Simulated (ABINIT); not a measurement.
# AgBr (Fm-3m): G0W0 with ABINIT, start to end, part 2 of 3

How does a plane-wave GW calculation on AgBr (Fm-3m) run from the first input to the gap?

ABINIT 10.8.3; PBE and many-body steps on it, plane waves. Known limits of the many-body steps: not at the basis limit; d shell near the gap, gap tends to lie low; no spin-orbit coupling; coarse k mesh.

So far. Step 2 (Ground state): The gap is indirect, with the least direct gap 1.93 eV higher.

The database entry behind the starting cell differs from later determinations by our own check (about 0.6 % short of the room-temperature cell), so it need not match the best structure at ambient conditions.

### 3. Bands along the symmetry lines

Level of this step: DFT, PBE, plane waves, norm-conserving pseudopotentials (ABINIT).

Levels along a band path, at the cheap level, show where the edges lie and whether the meshes to come will hold them.

The input, run.abi:

```
acell 3*1.0 Angstrom
rprim 
  -0.000000000000 2.870150000000 2.870150000000
  2.870150000000 0.000000000000 2.870150000000
  2.870150000000 2.870150000000 0.000000000000
ntypat 2
znucl 47 35
natom 2
typat 1 2
xred 
  0.000000000000 0.000000000000 0.000000000000
  0.500000000000 0.500000000000 0.500000000000
pp_dirpath "pseudos"
pseudos "Ag.upf, Br.upf"
ecut 37
iscf -2
irdden 1
kptopt 0
nkpt 50
kpt 
  0.00000000 0.00000000 0.00000000
  0.06250000 0.00000000 0.06250000
  0.12500000 0.00000000 0.12500000
  0.18750000 0.00000000 0.18750000
  0.25000000 0.00000000 0.25000000
  0.31250000 0.00000000 0.31250000
  0.37500000 0.00000000 0.37500000
  0.43750000 0.00000000 0.43750000
  0.50000000 0.00000000 0.50000000
  0.51562500 0.03125000 0.51562500
  0.53125000 0.06250000 0.53125000
  0.54687500 0.09375000 0.54687500
  0.56250000 0.12500000 0.56250000
  0.57812500 0.15625000 0.57812500
  0.59375000 0.18750000 0.59375000
  0.60937500 0.21875000 0.60937500
  0.62500000 0.25000000 0.62500000
  0.37500000 0.37500000 0.75000000
  0.32812500 0.32812500 0.65625000
  0.28125000 0.28125000 0.56250000
  0.23437500 0.23437500 0.46875000
  0.18750000 0.18750000 0.37500000
  0.14062500 0.14062500 0.28125000
  0.09375000 0.09375000 0.18750000
  0.04687500 0.04687500 0.09375000
  0.00000000 0.00000000 0.00000000
  0.06250000 0.06250000 0.06250000
  0.12500000 0.12500000 0.12500000
  0.18750000 0.18750000 0.18750000
  0.25000000 0.25000000 0.25000000
  0.31250000 0.31250000 0.31250000
  0.37500000 0.37500000 0.37500000
  0.43750000 0.43750000 0.43750000
  0.50000000 0.50000000 0.50000000
  0.50000000 0.46875000 0.53125000
  0.50000000 0.43750000 0.56250000
  0.50000000 0.40625000 0.59375000
  0.50000000 0.37500000 0.62500000
  0.50000000 0.34375000 0.65625000
  0.50000000 0.31250000 0.68750000
  0.50000000 0.28125000 0.71875000
  0.50000000 0.25000000 0.75000000
  0.50000000 0.21875000 0.71875000
  0.50000000 0.18750000 0.68750000
  0.50000000 0.15625000 0.65625000
  0.50000000 0.12500000 0.62500000
  0.50000000 0.09375000 0.59375000
  0.50000000 0.06250000 0.56250000
  0.50000000 0.03125000 0.53125000
  0.50000000 0.00000000 0.50000000
istwfk *1
nband 20
nbdbuf 2
tolwfr 1e-08
nstep 40
prtwf 0
prtvol 0
indata_prefix "in"
outdata_prefix "out"
tmpdata_prefix "tmp"
```

Command:

```console
> OMP_NUM_THREADS=1 mpirun -n 4 abinit run.abi > log
```

Numbers of over 12 decimals in the logs are rounded to 6 here.

Output:

```text
.Version 10.8.3 of ABINIT. v10.8.2 released Aug 2026.

 Symmetries : space group Fm -3 m (#225); Bravais cF (face-center cubic)
[... echo of the input left out ...]
== DATASET  1 ==================================================================
-   mpi_nproc: 4, omp_nthreads: 1 (-1 if OMP is not activated)

--- !DatasetInfo
iteration_state: {dtset: 1, }
dimensions: {natom: 2, nkpt: 50, mband: 20, nsppol: 1, nspinor: 1, nspden: 1, mpw: 3479, }
cutoff_energies: {ecut:  37.0, pawecutdg:  -1.0, }
electrons: {nelect:   2.60000000E+01, charge:   0.00000000E+00, occopt:   1.00000000E+00, tsmear:   1.00000000E-02, }

 Real(R)+Recip(G) space primitive vectors, cartesian coordinates (Bohr,Bohr^-1):
 R(1)=  0.0000000  5.4237974  5.4237974  G(1)= -0.0921863  0.0921863  0.0921863
 R(2)=  5.4237974  0.0000000  5.4237974  G(2)=  0.0921863 -0.0921863  0.0921863
 R(3)=  5.4237974  5.4237974  0.0000000  G(3)=  0.0921863  0.0921863 -0.0921863
 Unit cell volume ucvol=  3.1910998E+02 bohr^3
 Angles (23,13,12)=  6.00000000E+01  6.00000000E+01  6.00000000E+01 degrees

 getcut: wavevector=  0.0000  0.0000  0.0000  ngfft=  45  45  45
         ecut(hartree)=     37.000   => boxcut(ratio)=   2.09492

--- Pseudopotential description ------------------------------------------------
- Ag Generated using ONCVPSP code by D. R. Hamann
- 47.00000  19.00000  171031                  znucl, zion, pspdat
12 -101130 2 -1 1538                          pspcod,pspxc,lmax,lloc,mmax
     nproj     2     2     2
  pspatm : epsatm=   27.55768671
         --- l  ekb(1:nproj) -->
             0    9.557566   -0.414742
             1    3.443234   -0.133519
             2   -1.597169   -0.391124
 pspatm: atomic psp has been read  and splines computed

- Br Generated using ONCVPSP code by D. R. Hamann
- 35.00000   7.00000  171031                  znucl, zion, pspdat
12 -101130 2 -1 1098                          pspcod,pspxc,lmax,lloc,mmax
     nproj     2     2     2
  pspatm : epsatm=   11.64859065
         --- l  ekb(1:nproj) -->
[...]
pspatm: atomic psp has been read  and splines computed

--------------------------------------------------------------------------------

================================================================================
 prteigrs : about to open file out_EIG
 Non-SCF case, kpt    1 (  0.00000  0.00000  0.00000), residuals and eigenvalues=
  2.42E-09  1.60E-09  4.01E-09  8.73E-09  1.60E-09  2.87E-09  5.36E-09  7.35E-09
  4.39E-09  5.78E-09  4.16E-09  5.98E-09  8.96E-09  7.35E-10  1.17E-09  4.57E-09
  7.65E-09  6.19E-09  8.39E-09  7.37E-09
 -3.1327E+00 -1.7921E+00 -1.7921E+00 -1.7921E+00 -3.7419E-01  7.7349E-02
  7.7349E-02  7.7349E-02  7.7372E-02  7.7372E-02  1.0913E-01  1.0913E-01
  1.0913E-01  2.0483E-01  5.4494E-01  5.4494E-01  5.4494E-01  5.9098E-01
  6.1409E-01  6.1409E-01
 Non-SCF case, kpt    2 (  0.06250  0.00000  0.06250), residuals and eigenvalues=
[...]
6.1247E-01  6.2706E-01
 Non-SCF case, kpt    3 (  0.12500  0.00000  0.12500), residuals and eigenvalues=
[...]
3.26E-09  4.92E-09  4.06E-06  1.88E-05
[...]
6.5240E-01  6.5654E-01
[...]
Non-SCF case, kpt   49 (  0.50000  0.03125  0.53125), residuals and eigenvalues=
[...]
7.2666E-01  7.2960E-01
 Non-SCF case, kpt   50 (  0.50000  0.00000  0.50000), residuals and eigenvalues=
[...]
6.7309E-02  7.5891E-02  7.5891E-02  8.3288E-02  9.2453E-02  9.2453E-02
  9.6182E-02  2.3902E-01  4.3959E-01  5.1340E-01  5.8642E-01  5.8642E-01
  7.2943E-01  7.2966E-01

--- !ResultsGS
iteration_state: {dtset: 1, }
comment   : Summary of ground state results
lattice_vectors:
- [ -0.0000000,   5.4237974,   5.4237974, ]
- [  5.4237974,   0.0000000,   5.4237974, ]
- [  5.4237974,   5.4237974,   0.0000000, ]
lattice_lengths: [   7.67041,    7.67041,    7.67041, ]
lattice_angles: [ 60.000,  60.000,  60.000, ] # degrees, (23, 13, 12)
lattice_volume:   3.1910998E+02
convergence: {deltae:  0.000E+00, res2:  0.000E+00, residm:  9.984E-09, diffor:  0.000E+00, }
etotal    :  -1.70774384E+02
entropy   :   0.00000000E+00
fermie    :   1.80128360E-01
cartesian_stress_tensor: null
pressure_GPa: null
xred      :
- [  0.0000E+00,   0.0000E+00,   0.0000E+00, Ag]
- [  5.0000E-01,   5.0000E-01,   5.0000E-01, Br]
cartesian_forces: null
force_length_stats: {min: null, max: null, mean: null, }

 Integrated electronic density in atomic spheres:
 ------------------------------------------------
 Atom  Sphere_radius  Integrated_density
[...]
================================================================================

 ----iterations are completed or convergence reached----

 Mean square residual over all n,k,spin=   46.097E-10; max=  99.838E-10
 reduced coordinates (array xred) for    2 atoms
       0.000000000000      0.000000000000      0.000000000000
       0.500000000000      0.500000000000      0.500000000000

 cartesian coordinates (angstrom) at end:
[...]
length scales=  1.889726125908  1.889726125908  1.889726125908 bohr
              =  1.000000000000  1.000000000000  1.000000000000 angstroms
 prteigrs : about to open file out_EIG
 Eigenvalues (hartree) for nkpt=  50  k points:
 kpt#   1, nband= 20, wtk=  1.00000, kpt=  0.0000  0.0000  0.0000 (reduced coord)
[...]
kpt#   2, nband= 20, wtk=  1.00000, kpt=  0.0625  0.0000  0.0625 (reduced coord)
[...]
kpt#   3, nband= 20, wtk=  1.00000, kpt=  0.1250  0.0000  0.1250 (reduced coord)
[...]
kpt#  49, nband= 20, wtk=  1.00000, kpt=  0.5000  0.0313  0.5313 (reduced coord)
[...]
0.58006    0.58783    0.72666    0.72960
 kpt#  50, nband= 20, wtk=  1.00000, kpt=  0.5000  0.0000  0.5000 (reduced coord)
  -3.13268   -1.79218   -1.79215   -1.79215   -0.35662    0.02285    0.06731    0.07589
   0.07589    0.08329    0.09245    0.09245    0.09618    0.23902    0.43959    0.51340
   0.58642    0.58642    0.72943    0.72966

== END DATASET(S) ==============================================================
================================================================================

 -outvars: echo values of variables after computation  --------
            nband          20
             nkpt          50
          spgroup         225
 [... the other variables as echoed above ...]

 Calculation completed.
```

Run time: 18 s. Hardware: 4 MPI ranks of Arm Neoverse V1, shared host; peak memory 0.3 GiB; 71 s of CPU time.

This step gave:

| Quantity | Value |
| --- | --- |
| gap | 0.6721 eV |
| k of the valence top | 0.5, 0.5, 0.5 |
| k of the conduction bottom | 0, 0, 0 |
| least direct gap | 2.604 eV |

The gap is 0.672 eV, as in the run before at this level.

The electronic bands at the labelled points (eV, zero at the top of the highest filled band):

```csv
point,band 10,band 11,band 12,band 13,band 14,band 15,band 16,band 17
Γ,-2.80,-1.93,-1.93,-1.93,0.67,9.93,9.93,9.93
X,-2.64,-2.39,-2.39,-2.28,1.60,7.06,9.07,11.06
U,-2.44,-2.22,-2.02,-1.21,2.97,6.84,8.24,9.19
jump to K,-2.44,-2.22,-2.02,-1.21,2.97,6.84,8.24,9.19
Γ,-2.80,-1.93,-1.93,-1.93,0.67,9.93,9.93,9.93
L,-2.49,-2.15,0.00,0.00,3.74,6.59,6.77,6.77
W,-2.37,-2.29,-2.29,-1.53,3.79,7.15,7.68,7.68
X,-2.64,-2.39,-2.39,-2.28,1.60,7.06,9.07,11.06
```

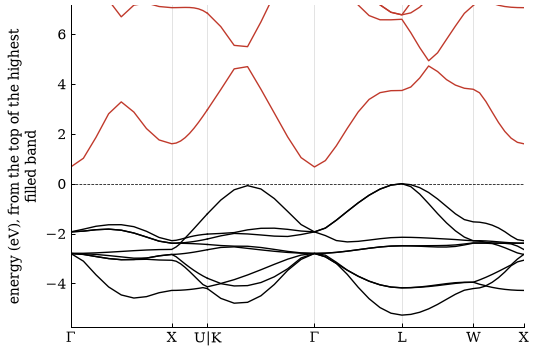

Electronic bands along the path; lines of filled and empty bands in two colours.

### 4. Empty states on the mesh, 4×4×4 mesh, 144 bands

The sums over transitions need many empty states on a uniform mesh; this step solves for them.

The input, run.abi:

```
acell 3*1.0 Angstrom
rprim 
  -0.000000000000 2.870150000000 2.870150000000
  2.870150000000 0.000000000000 2.870150000000
  2.870150000000 2.870150000000 0.000000000000
ntypat 2
znucl 47 35
natom 2
typat 1 2
xred 
  0.000000000000 0.000000000000 0.000000000000
  0.500000000000 0.500000000000 0.500000000000
pp_dirpath "pseudos"
pseudos "Ag.upf, Br.upf"
ecut 37
ngkpt 4 4 4
nshiftk 1
shiftk 0 0 0
kptopt 1
chksymbreak 0
irdden 1
istwfk *1
nband 144
prtvol 0
optdriver 6
gwr_task "HDIAGO"
paral_kgb 0
occopt 1
indata_prefix "in"
outdata_prefix "out"
tmpdata_prefix "tmp"
```

Output:

```text
[banner, memory and clock lines left out]
.Version 10.8.3 of ABINIT. v10.8.2 released Aug 2026.

 Symmetries : space group Fm -3 m (#225); Bravais cF (face-center cubic)
[... echo of the input left out ...]
== DATASET  1 ==================================================================
-   mpi_nproc: 4, omp_nthreads: 1 (-1 if OMP is not activated)

--- !DatasetInfo
iteration_state: {dtset: 1, }
dimensions: {natom: 2, nkpt: 8, mband: 144, nsppol: 1, nspinor: 1, nspden: 1, mpw: 3479, }
cutoff_energies: {ecut:  37.0, pawecutdg:  -1.0, }
electrons: {nelect:   2.60000000E+01, charge:   0.00000000E+00, occopt:   1.00000000E+00, tsmear:   1.00000000E-02, }

.Using double precision arithmetic; gwpc =  8

- Reading GS density from: in_DEN

--- Pseudopotential description ------------------------------------------------
- Ag Generated using ONCVPSP code by D. R. Hamann
- 47.00000  19.00000  171031                  znucl, zion, pspdat
12 -101130 2 -1 1538                          pspcod,pspxc,lmax,lloc,mmax
     nproj     2     2     2
  pspatm : epsatm=   27.55768671
         --- l  ekb(1:nproj) -->
             0    9.557566   -0.414742
             1    3.443234   -0.133519
             2   -1.597169   -0.391124
 pspatm: atomic psp has been read  and splines computed

- Br Generated using ONCVPSP code by D. R. Hamann
- 35.00000   7.00000  171031                  znucl, zion, pspdat
12 -101130 2 -1 1098                          pspcod,pspxc,lmax,lloc,mmax
     nproj     2     2     2
  pspatm : epsatm=   11.64859065
         --- l  ekb(1:nproj) -->
             0    8.455549    0.878460
             1    5.292495    0.880691
             2    2.589748    0.385882
 pspatm: atomic psp has been read  and splines computed

   1.01936321E+03                                ecore*ucvol(ha*bohr**3)

 Total charge density [el/Bohr^3]
)     Maximum=    2.1427E+00  at reduced coord.    0.0000    0.0889    0.9111
)     Minimum=    2.0410E-03  at reduced coord.    0.5111    0.4889    0.4889
   Integrated=    2.6000E+01

 === KS gaps after direct diagonalization ===
 Indirect band gap semiconductor
 Fundamental gap:     0.672 (eV)
   VBM:     4.902 (eV) at k: [ 5.0000E-01,  0.0000E+00,  0.0000E+00]
   CBM:     5.574 (eV) at k: [ 0.0000E+00,  0.0000E+00,  0.0000E+00]
 Direct gap:         2.604 (eV) at k: [ 0.0000E+00,  0.0000E+00,  0.0000E+00]

== END DATASET(S) ==============================================================

 -outvars: echo values of variables after computation  --------
           etotal      0.0000000000E+00
            nband         144
             nkpt           8
          spgroup         225
 [... the other variables as echoed above ...]

 Calculation completed.
```

Run time: 66 s. Hardware: 4 MPI ranks; peak memory 2.8 GiB.

This step gave:

```yaml
gap: 0.6721 eV
k_of_the_valence_top: 0.5, 0, 0
k_of_the_conduction_bottom: 0, 0, 0
least_direct_gap: 2.604 eV
k_points_computed: 8
lowest_point_of_the_top_converged_band_above_the_valence_top: 99.5702 eV
```

On this mesh the gap is 0.672 eV.

### 5. Screening, 4×4×4 mesh, 136 bands, screening to 163.3 eV

The RPA dielectric matrix is built and inverted for each q.

This step: RPA screening on PBE, plane waves, norm-conserving pseudopotentials.

run.abi: that of step 4 with these lines changed.

```diff
@@ -20,10 +20,11 @@
 chksymbreak 0
-irdden 1
 istwfk *1
-nband 144
-prtvol 0
-optdriver 6
-gwr_task "HDIAGO"
-paral_kgb 0
 occopt 1
+irdwfk 1
+optdriver 3
+nband 136
+ecuteps 6
+inclvkb 2
+awtr 1
+symchi 1
 indata_prefix "in"
```

Output:

```text
.Version 10.8.3 of ABINIT. v10.8.2 released Aug 2026.

 Symmetries : space group Fm -3 m (#225); Bravais cF (face-center cubic)
[... echo of the input left out ...]
== DATASET  1 ==================================================================
-   mpi_nproc: 4, omp_nthreads: 1 (-1 if OMP is not activated)

--- !DatasetInfo
iteration_state: {dtset: 1, }
dimensions: {natom: 2, nkpt: 8, mband: 136, nsppol: 1, nspinor: 1, nspden: 1, mpw: 3479, }
cutoff_energies: {ecut:  37.0, pawecutdg:  -1.0, }
electrons: {nelect:   2.60000000E+01, charge:   0.00000000E+00, occopt:   1.00000000E+00, tsmear:   1.00000000E-02, }

 SCREENING: Calculation of the susceptibility and dielectric matrices

 Based on a program developped by R.W. Godby, V. Olevano, G. Onida, and L. Reining.
 Incorporated in ABINIT by V. Olevano, G.-M. Rignanese, and M. Torrent.
.Using double precision arithmetic ; gwpc =  8

[... cell and pseudopotentials left out ...]
--------------------------------------------------------------------------------

 ==== K-mesh for the wavefunctions ====
 Number of points in the irreducible wedge :     8
[... list of points left out ...]
 Together with 48 symmetry operations and time-reversal symmetry
 yields    64 points in the full Brillouin Zone.

 ==== Q-mesh for the screening function ====
 Number of points in the irreducible wedge :     8
[... list of points left out ...]
 Together with 48 symmetry operations and time-reversal symmetry
 yields    64 points in the full Brillouin Zone.

 setmesh: FFT mesh size selected  =    30x   30x   30
          total number of points  =        27000

 vcoul_init : cutoff-mode = AUXILIARY_FUNCTION
 q-points for optical limit:   1
     1)      0.000010    0.000020    0.000030

- screening: taking advantage of time-reversal symmetry
- Maximum band index for partially occupied states nbvw = 13
- Remaining bands to be divided among processors   nbcw = 123
- Number of bands treated by each node ~30

 Number of electrons calculated from density =   26.0000; Expected =   26.0000
 average of density, n =  0.081477
 r_s =    1.4310
 omega_plasma =   27.5342 [eV]

 calculating chi0 at frequencies [eV] :
  1    0.000000E+00    0.000000E+00
  2    0.000000E+00    2.753418E+01

--------------------------------------------------------------------------------
  q-point number  1        q = ( 0.000000, 0.000000, 0.000000) [r.l.u.]
--------------------------------------------------------------------------------
[... chi0 elements left out ...]
 For q-point:  0.000010 0.000020 0.000030
  dielectric constant =   6.8206
  dielectric constant without local fields =   7.3698

  Average fulfillment of the sum rule on Im[epsilon] for q-point    1 :     74.91  [%]
[... wings left out ...]
  q-point number  2        q = ( 0.250000, 0.000000, 0.000000) [r.l.u.]
--------------------------------------------------------------------------------
[... chi0 elements left out ...]
  Average fulfillment of the sum rule on Im[epsilon] for q-point    2 :     85.84  [%]

 [... 6 further q-points ...]
```

It took 43 s on 4 MPI ranks; peak memory 1 GiB.

This step gave:

| Quantity | Value |
| --- | --- |
| ε∞ with local fields, on this mesh, along the program's q direction | 6.821 |
| the same without local fields | 7.370 |
| plasma frequency | 27.53 eV |
| plane waves in the screening matrix | 229 |

Local fields lower ε∞ by 7 %. On a Γ-centred mesh this coarse the value itself is usually too large, while a short band sum pulls it down.

[end of part 2 of 3]

[Paths, hosts, dates, memory and timing lines, banners, echoed tables and standing remarks are left out of the program output.]

[Logs are printed without paths, hosts, clocks, repeated set-up lines and the standing remarks that a program may print on its own settings, such as how far it seeks lower states.]

[Runs of the session that timed out or met a known fault of the program may be left out.]

[Hosts, paths, dates, database ids (printed as entryN), source tags and the programs' standing remarks are cut or masked in the printed files.]

[G0W0 gaps are taken among the corrected bands and points alone; a level outside them can change the order at an edge.]

[Where the unnamed code stands beside ABINIT at settings called matched, ABINIT's density can come from a denser mesh and the files from another edition; pairs whose starting gaps differed by over 0.03 eV were left out, so agreement reads better than it is.]
